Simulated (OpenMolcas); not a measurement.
# C2H5Cl (chloroethane) at r2SCAN/ANO-XS-VDZP (DKH2)

Aim: the vertical singlet–triplet gap of C2H5Cl (chloroethane) at r2SCAN/ANO-XS-VDZP (DKH2), from 2 runs. 

Program for the calculation: OpenMolcas 26.06.

**Experimental background.**

NIST CCCBDB quotes, for the gas: dipole moment 2.05 D.

The runs below are set against these values where they give the same quantity.

### Step 1. The system as given

C2H5Cl has 8 atoms, charge 0, and is taken as a singlet. SMILES: `CCCl`. The coordinates come from a PBE0-D4/def2-TZVP relaxation.

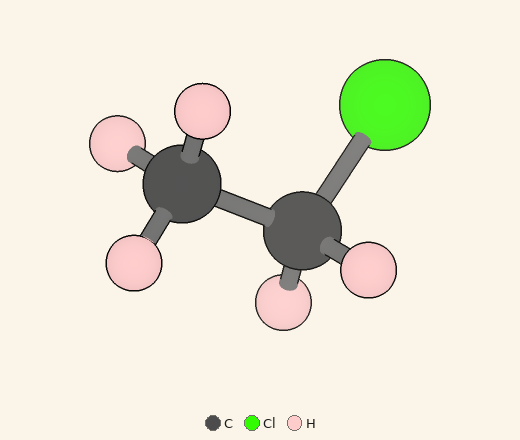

Viewed from a chosen angle; carbon dark grey, chlorine green, hydrogen pink.

### Step 2. A single-point energy at r2SCAN/ANO-XS-VDZP (DKH2)

Input file job.input:

```
&GATEWAY
Coord
8
bohr
C     -0.83716757     1.10700156    -0.58766703
C      0.52354862    -1.17002393     0.44811076
Cl     3.52775963    -0.32968162     1.74512428
H     -2.66320992     0.52832963    -1.36470352
H      0.25520751     2.00112548    -2.09026386
H     -1.17274514     2.50394381     0.89098697
H      0.89765770    -2.57195505    -1.01240187
H     -0.53105084    -2.06872098     1.97083317
Basis=ANO-XS-VDZP
Group=NoSym
&SEWARD
Relativistic=R02E00
GridInput
Grid=UltraFine
End of Grid
&SCF
KSDFT=2
1.0 MGGA_X_R2SCAN
1.0 MGGA_C_R2SCAN
PrOrbitals=1 1
```

Command:

```
$ export MOLCAS_MEM=1860
$ pymolcas job.input > job.log
```

Log:

```text
--- Start Module: gateway ---
[...]
--- Stop Module: gateway /rc=_RC_ALL_IS_WELL_ ---
--- Start Module: seward ---
[...]
      Basis functions           71
--- Stop Module: seward /rc=_RC_ALL_IS_WELL_ ---
[...]
--- Start Module: scf ---
[...]
       Convergence after  11 Iterations
[...]
::    Total KS-DFT energy                            -540.7682783971
[...]
      Total spin, S                                     0.0000000000
[...]
      Total electronic charge=   34.000000
      Total            charge=   -0.000000
[...]
      Dipole Moment (debye):
      Origin of the operator (angstrom)=    0.9620   -0.0983    0.4773
                   X= -1.8720E+00               Y= -3.4235E-01               Z= -8.3880E-01           Total=  2.0797E+00
      Quadrupole Moment (debye*angstrom):
[...]
--- Stop Module: scf /rc=_RC_ALL_IS_WELL_ ---
[...]
```

Run time: 25 s. Hardware: 1 thread of Arm Neoverse V1, shared host; peak memory 0.42 GiB.

### Step 3. The triplet, same level

Input file job.input:

```
* C2H5Cl Kohn-Sham DFT

&GATEWAY
  Coord
  8
  bohr
  C     -0.83716757     1.10700156    -0.58766703
  C      0.52354862    -1.17002393     0.44811076
  Cl     3.52775963    -0.32968162     1.74512428
  H     -2.66320992     0.52832963    -1.36470352
  H      0.25520751     2.00112548    -2.09026386
  H     -1.17274514     2.50394381     0.89098697
  H      0.89765770    -2.57195505    -1.01240187
  H     -0.53105084    -2.06872098     1.97083317
  Basis
  ANO-XS-VDZP
  Group
  NoSym

&SEWARD
  Relativistic
  R02E00
  GridInput
  Grid=UltraFine
  End of Grid

&SCF
  UHF
  Spin
  3
  KSDFT
  2
  1.0 MGGA_X_R2SCAN
  1.0 MGGA_C_R2SCAN
  PrOrbitals
  1 1
```

Command:

```
$ export MOLCAS_MEM=1860
$ pymolcas job.input > job.log
```

Log:

```text
--- Start Module: gateway ---
[...]
--- Stop Module: gateway /rc=_RC_ALL_IS_WELL_ ---
--- Start Module: seward ---
[...]
      Basis functions           71
--- Stop Module: seward /rc=_RC_ALL_IS_WELL_ ---
[...]
--- Start Module: scf ---
[...]
       Convergence after  19 Iterations
[...]
::    Total KS-DFT energy                            -540.5086393466
[...]
      Total spin, S                                     1.0016597396
[...]
      Total electronic charge=   34.000000
      Total            charge=   -0.000000
[...]
      Dipole Moment (debye):
      Origin of the operator (angstrom)=    0.9620   -0.0983    0.4773
                   X= -3.7774E-01               Y= -2.2263E-01               Z= -1.4333E-01           Total=  4.6130E-01
      Quadrupole Moment (debye*angstrom):
[...]
--- Stop Module: scf /rc=_RC_ALL_IS_WELL_ ---
[...]
```

Wall time 67 s (1 thread of Arm Neoverse V1, shared host); peak memory 0.42 GiB.

### Step 4. What came out

At r2SCAN/ANO-XS-VDZP (DKH2):

```
                                        quantity          value
                           singlet: total energy  -540.76828 Eh
                          singlet: dipole moment         2.08 D
                            singlet: HOMO energy       -6.97 eV
                            singlet: LUMO energy        0.70 eV
                          singlet: HOMO–LUMO gap        7.67 eV
                           triplet: total energy  -540.50864 Eh
                          triplet: dipole moment         0.46 D
     triplet: HOMO energy (highest over α and β)       -0.30 eV
                                   triplet: ⟨S²⟩          2.005
vertical energy of the triplet above the singlet       7.065 eV
```

This program's gradients are faulty for this kind of reference, so any forces in the log (triplet) can't be trusted; the energy can. At this shape the triplet lies 7.07 eV (682 kJ/mol) above the singlet. At r2SCAN/ANO-XS-VDZP: The measured dipole moment is 2.05 D (NIST CCCBDB); the computed value is 0.03 D (1.4 %) too high. Mulliken charges (triplet) run from -0.55 on C2 to +0.20 on H7; they depend strongly on the basis.
